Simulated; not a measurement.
**SiH4 (singlet): one geometry, many settings at distance H1–H2 along a hydrogen transfer = 1.116 Å**

Aim: run SiH4 (singlet) at one geometry under a spread of methods and options, and see what each costs and gives.

The runs use an electronic-structure code, Gaussian basis; the settings change from run to run.

8 further runs of the same task are left out: 1 for a mislabelled method, 6 that didn't finish, 1 set aside as unsound or not needed.

## 1. What is computed

The geometry derives from fragments relaxed apart (PBE0/def2-TZVP) and kept rigid, so it is no stationary point. A hydrogen atom is moved between rigid fragments.

5 atoms, charge 0, spin multiplicity 1.

Atoms are counted from 1 here; the program's logs count them from 0.

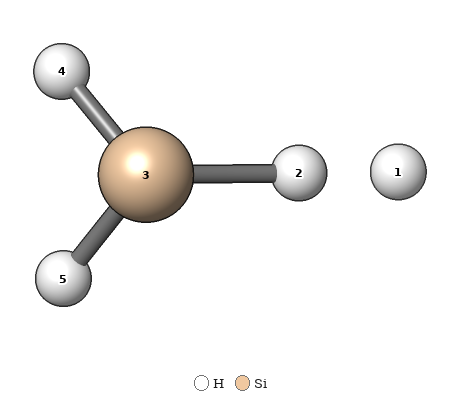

The geometry (hydrogen white, silicon light orange); atoms are numbered from 1 in the order of the file.

## 2. HF/cc-pVDZ

Contents of in.yaml:

```yaml
crystal:
  periodic: [false, false, false]
  atoms:
    - {symbol: H, position_ang: [-2.729568, 0.054876, 0.000000]}
    - {symbol: H, position_ang: [-1.613568, 0.054876, 0.000000]}
    - {symbol: Si, position_ang: [0.104432, 0.054876, 0.000000]}
    - {symbol: H, position_ang: [0.716612, -0.819409, 1.090012]}
    - {symbol: H, position_ang: [0.716612, -0.819409, -1.090012]}
basis:
  gaussian: {orbitals: cc-pVDZ}
magnetization: {spin_polarized: true, initial_magnetization: 0}
hamiltonian: {xc: hf}
output: {orbitals: {seedname: orbitals}}
```

Launch:

```console
dft run in.yaml --threads 1 --pin off --events-out ev --progress --plain --max-ram 2393MiB
```

What it wrote:

```text
Functional definition: HF
  name "HF"
  cite "Fock, Z. Phys. 61, 126 (1930) doi:10.1007/BF01340294"
  parent pbe
  exchange = exact_x
  correlation = 0
356 factors; integrals over basis functions are off by at most 1.3e-3 eV
mean field evaluation 1: about -7920.1219 eV, gradient 5.9e0 eV
mean field evaluation 2: about -7920.1347 eV, gradient 6.0e0 eV
mean field evaluation 4: about -7920.5813 eV, gradient 3.3e-1 eV
mean field evaluation 8: about -7920.5833 eV, gradient 3.6e-4 eV
mean field evaluation 16: about -7921.2678 eV, gradient 1.6e-4 eV
mean field evaluation 32: about -7915.3408 eV, gradient 1.4e1 eV
mean field evaluation 64: about -7920.5833 eV, gradient 1.9e-4 eV
mean field -7921.26784431 eV, -291.1012240503 hartree, gradient 1.6e-5 eV, S^2 0.817549; 3 other end points of the search recorded, 0 dependent functions left out
reference -7921.26784431 eV, -291.1012240503 hartree; 9, 9 occupied and 29, 29 virtual orbitals, 356 factors
Total energy: -7921.26784431 eV, -291.1012240503 hartree
```

It took 0.3 s on 1 thread of Arm Neoverse V2, shared host.

From the report: ⟨S²⟩ of the determinant 0.818 (pure singlet: 0.00). The determinant is far from a pure spin state, so its energy mixes those of several spin states (harmless only where they are near-degenerate, as at dissociation).

## 3. HF/aug-cc-pVDZ

in.yaml: that of step 2 with these lines changed.

```diff
@@ -9,5 +9,7 @@
 basis:
-  gaussian: {orbitals: cc-pVDZ}
-magnetization: {spin_polarized: true, initial_magnetization: 0}
+  gaussian: {orbitals: aug-cc-pVDZ}
+magnetization: {spin_polarized: false}
 hamiltonian: {xc: hf}
+accuracy: high
+scf: {lower_state_search: off}
 output: {orbitals: {seedname: orbitals}}
```

The command is unchanged.

What it wrote:

```text
Functional definition: HF
  name "HF"
  cite "Fock, Z. Phys. 61, 126 (1930) doi:10.1007/BF01340294"
  parent pbe
  exchange = exact_x
  correlation = 0
these checks for a lower state are left out or cut short: stability, starts, cluster_reference, orbital_swaps, neighbouring_geometries, increment
1212 factors; integrals over basis functions are off by at most 4.0e-9 eV
mean field evaluation 1: about -7920.0853 eV, gradient 8.6e0 eV
mean field evaluation 2: about -7920.0873 eV, gradient 8.6e0 eV
mean field evaluation 4: about -7920.6229 eV, gradient 5.3e-1 eV
mean field evaluation 8: about -7920.6259 eV, gradient 2.9e-4 eV
mean field -7920.62585988 eV, -291.0776315577 hartree, gradient 9.1e-9 eV, S^2 0.000000; 0 other end points of the search recorded, 0 dependent functions left out
reference -7920.62585988 eV, -291.0776315577 hartree; 9, 9 occupied and 54, 54 virtual orbitals, 1212 factors
Total energy: -7920.62585988 eV, -291.0776315577 hartree
Checks for a lower state left out: stability, starts, cluster_reference, orbital_swaps, neighbouring_geometries, increment
```

Run time: 0.72 s. Hardware: 1 thread of Arm Neoverse V2, shared host.

## 4. FCI/STO-3G

in.yaml: that of step 3 with these lines changed.

```diff
@@ -9,7 +9,4 @@
 basis:
-  gaussian: {orbitals: aug-cc-pVDZ}
-magnetization: {spin_polarized: false}
-hamiltonian: {xc: hf}
-accuracy: high
+  gaussian: {orbitals: STO-3G}
+correlation: {method: fci, electrons: outside_noble_gas}
 scf: {lower_state_search: off}
-output: {orbitals: {seedname: orbitals}}
```

Launched as before.

What it wrote:

```text
Functional definition: HF
  name "HF"
  cite "Fock, Z. Phys. 61, 126 (1930) doi:10.1007/BF01340294"
  parent pbe
  exchange = exact_x
  correlation = 0
these checks for a lower state are left out or cut short: stability, starts, cluster_reference, orbital_swaps, neighbouring_geometries, increment
198 factors; integrals over basis functions are off by at most 3.6e-8 eV
mean field evaluation 1: about -7827.7024 eV, gradient 1.0e1 eV
mean field evaluation 2: about -7827.7109 eV, gradient 1.0e1 eV
mean field evaluation 4: about -7828.3110 eV, gradient 7.8e-1 eV
mean field evaluation 8: about -7828.3190 eV, gradient 8.9e-4 eV
mean field -7828.31897888 eV, -287.6854162487 hartree, gradient 2.6e-6 eV, S^2 0.000000; 0 other end points of the search recorded, 0 dependent functions left out
5 core orbitals not correlated: weight in the atoms' cores, before any rotation towards them, 1.000 or more for the frozen orbitals, at most 0.000 for the correlated occupied ones
reference -7828.31897888 eV, -287.6854162487 hartree; 4, 4 occupied and 4, 4 virtual orbitals, 198 factors
state -7831.22614932 eV, -287.7922527917 hartree
Total energy: -7831.22614932 eV, -287.7922527917 hartree
Checks for a lower state left out: stability, starts, cluster_reference, orbital_swaps, neighbouring_geometries, increment
```

Run time: 0.3 s. Hardware: 1 thread of Arm Neoverse V2, shared host.

From the report: 2,500 determinants, symmetry A'.

## 5. CISD/6-31G*

in.yaml: that of step 4 with these lines changed.

```diff
@@ -9,4 +9,4 @@
 basis:
-  gaussian: {orbitals: STO-3G}
-correlation: {method: fci, electrons: outside_noble_gas}
-scf: {lower_state_search: off}
+  gaussian: {orbitals: "6-31G*"}
+correlation: {active_space: {ras: {orbitals: [4, 0, 18], electrons: 8, max_holes: 2, max_particles: 2}, fixed_orbitals: true}}
+output: {forces: true}
```

Launched as before.

What it wrote:

```text
Functional definition: HF
  name "HF"
  cite "Fock, Z. Phys. 61, 126 (1930) doi:10.1007/BF01340294"
  parent pbe
  exchange = exact_x
  correlation = 0
293 factors; integrals over basis functions are off by at most 8.1e-4 eV
mean field evaluation 1: about -7919.5157 eV, gradient 8.1e0 eV
mean field evaluation 2: about -7919.5186 eV, gradient 8.1e0 eV
mean field evaluation 4: about -7919.9319 eV, gradient 4.4e-1 eV
mean field evaluation 8: about -7919.9337 eV, gradient 4.4e-6 eV
mean field -7919.93366850 eV, -291.0521939934 hartree, gradient 1.8e-6 eV, S^2 0.000000; 0 other end points of the search recorded, 0 dependent functions left out
reference -7919.93366850 eV, -291.0521939934 hartree; 9, 9 occupied and 18, 18 virtual orbitals, 293 factors
state -7923.44209310 eV, -291.1811262195 hartree
the calculation of the forces begins
Total energy: -7923.44209310 eV, -291.1811262195 hartree
Atom 0 at    -2.729568     0.054876     0.000000 Å, force     2.430223    -0.413304     0.000000 eV/Å
Atom 1 at    -1.613568     0.054876     0.000000 Å, force    -3.102521     0.369182     0.000000 eV/Å
Atom 2 at     0.104432     0.054876     0.000000 Å, force     1.399485    -0.117140     0.000000 eV/Å
Atom 3 at     0.716612    -0.819409     1.090012 Å, force    -0.363594     0.080631     0.098375 eV/Å
Atom 4 at     0.716612    -0.819409    -1.090012 Å, force    -0.363594     0.080631    -0.098375 eV/Å
Dipole moment:     0.002420    -0.015251    -0.000000 e Å
```

Wall time 0.42 s (1 thread of Arm Neoverse V2, shared host).

From the report: 3,727 determinants.

## 6. CCSDT(Q) on UHF/def2-mTZVP

in.yaml: that of step 5 with these lines changed.

```diff
@@ -9,4 +9,5 @@
 basis:
-  gaussian: {orbitals: "6-31G*"}
-correlation: {active_space: {ras: {orbitals: [4, 0, 18], electrons: 8, max_holes: 2, max_particles: 2}, fixed_orbitals: true}}
-output: {forces: true}
+  gaussian: {orbitals: def2-mTZVP}
+magnetization: {spin_polarized: true, initial_magnetization: 0}
+correlation: {method: ccsdt_q, electrons: outside_noble_gas}
+accuracy: high
```

Launched as before.

What it wrote:

```text
Functional definition: HF
  name "HF"
  cite "Fock, Z. Phys. 61, 126 (1930) doi:10.1007/BF01340294"
  parent pbe
  exchange = exact_x
  correlation = 0
627 factors; integrals over basis functions are off by at most 3.7e-9 eV
mean field evaluation 1: about -7920.0015 eV, gradient 6.1e0 eV
mean field evaluation 2: about -7920.0026 eV, gradient 6.1e0 eV
mean field evaluation 4: about -7920.4892 eV, gradient 3.3e-1 eV
mean field evaluation 8: about -7920.4911 eV, gradient 1.7e-7 eV
mean field evaluation 16: about -7920.4911 eV, gradient 1.8e-4 eV
mean field evaluation 32: about -7921.1709 eV, gradient 2.3e-8 eV
mean field evaluation 64: about -7920.4911 eV, gradient 2.2e-6 eV
mean field evaluation 96: about -7921.1709 eV, gradient 1.4e-6 eV
mean field evaluation 128: about -7921.1709 eV, gradient 1.3e-3 eV
mean field evaluation 160: about -7921.1709 eV, gradient 6.6e-4 eV
mean field evaluation 192: about -7919.0696 eV, gradient 2.1e-1 eV
mean field -7921.17087207 eV, -291.0976603860 hartree, gradient 8.4e-9 eV, S^2 0.815918; 7 other end points of the search recorded, 0 dependent functions left out
determinant -7921.17087207 eV, -291.0976603860 hartree, with singles and doubles -7924.11288222 eV, -291.2057772648 hartree
determinant -7919.07149614 eV, -291.0205097439 hartree, with singles and doubles -7922.97162022 eV, -291.1638366601 hartree
determinant -7920.49109658 eV, -291.0726790976 hartree, with singles and doubles -7924.27813001 eV, -291.2118500093 hartree
5 core orbitals not correlated: weight in the atoms' cores, before any rotation towards them, 1.000 or more for the frozen orbitals, at most 0.000 for the correlated occupied ones
reference -7921.17087207 eV, -291.0976603860 hartree; 4, 4 occupied and 25, 25 virtual orbitals, 627 factors
second order -2.07100970 eV of doubles, -0.00000000 eV of singles
cycle   1  -2.54415652 eV  change   -4.7e-1 eV  update   7.1e-2
cycle   2  -2.90543903 eV  change   -3.6e-1 eV  update   4.1e-2
cycle   3  -2.96807718 eV  change   -6.3e-2 eV  update   2.5e-2
cycle   4  -3.01068160 eV  change   -4.3e-2 eV  update   2.0e-2
cycle   5  -3.03589862 eV  change   -2.5e-2 eV  update   1.7e-2
cycle   6  -3.06802155 eV  change   -3.2e-2 eV  update   1.5e-2
cycle   7  -3.13288609 eV  change   -6.5e-2 eV  update   1.3e-2
cycle   8  -3.20694654 eV  change   -7.4e-2 eV  update   1.0e-2
cycle   9  -3.21062081 eV  change   -3.7e-3 eV  update   6.5e-3
cycle  10  -3.23038070 eV  change   -2.0e-2 eV  update   3.9e-3
cycle  11  -3.23647255 eV  change   -6.1e-3 eV  update   2.6e-3
cycle  12  -3.23570550 eV  change    7.7e-4 eV  update   1.3e-3
cycle  13  -3.23846938 eV  change   -2.8e-3 eV  update   6.8e-4
cycle  14  -3.23767037 eV  change    8.0e-4 eV  update   3.0e-4
cycle  15  -3.23767300 eV  change   -2.6e-6 eV  update   1.4e-4
cycle  16  -3.23791270 eV  change   -2.4e-4 eV  update   7.3e-5
cycle  17  -3.23788936 eV  change    2.3e-5 eV  update   3.5e-5
cycle  18  -3.23790096 eV  change   -1.2e-5 eV  update   1.8e-5
cycle  19  -3.23788354 eV  change    1.7e-5 eV  update   9.1e-6
cycle  20  -3.23786607 eV  change    1.7e-5 eV  update   5.2e-6
cycle  21  -3.23786194 eV  change    4.1e-6 eV  update   2.0e-6
cycle  22  -3.23785996 eV  change    2.0e-6 eV  update   9.8e-7
cycle  23  -3.23785857 eV  change    1.4e-6 eV  update   6.3e-7
cycle  24  -3.23785781 eV  change    7.6e-7 eV  update   3.3e-7
cycle  25  -3.23785718 eV  change    6.3e-7 eV  update   2.4e-7
cycle  26  -3.23785668 eV  change    5.0e-7 eV  update   1.7e-7
cycle  27  -3.23785630 eV  change    3.9e-7 eV  update   1.2e-7
cycle  28  -3.23785607 eV  change    2.3e-7 eV  update   8.4e-8
cycle  29  -3.23785590 eV  change    1.7e-7 eV  update   5.8e-8
cycle  30  -3.23785589 eV  change    5.7e-9 eV  update   4.3e-8
cycle  31  -3.23785587 eV  change    2.2e-8 eV  update   4.7e-8
cycle  32  -3.23785580 eV  change    7.0e-8 eV  update   2.7e-8
cycle  33  -3.23785574 eV  change    5.6e-8 eV  update   1.6e-8
cycle  34  -3.23785572 eV  change    2.4e-8 eV  update   8.2e-9
cycle  35  -3.23785571 eV  change    9.0e-9 eV  update   3.7e-9
cycle  36  -3.23785571 eV  change    5.3e-9 eV  update   1.8e-9
cycle  37  -3.23785570 eV  change    3.0e-9 eV  update  9.8e-10
cycle  38  -3.23785570 eV  change   2.4e-10 eV  update  5.0e-10
cycle  39  -3.23785570 eV  change   5.0e-10 eV  update  2.6e-10
cycle  40  -3.23785570 eV  change   3.5e-10 eV  update  1.2e-10
perturbative correction -0.01108611 eV, -0.0004074071 hartree
Total energy: -7924.41981388 eV, -291.2170567955 hartree
```

Run time: 11 s. Hardware: 1 thread of Arm Neoverse V2, shared host.

From the report: ⟨S²⟩ of the determinant 0.816 (pure singlet: 0.00); correlation -3.2489 eV; T1 0.127; largest double amplitude 0.33. The determinant is far from a pure spin state, so its energy mixes those of several spin states (harmless only where they are near-degenerate, as at dissociation).

(Continued in part 2 of 2.)
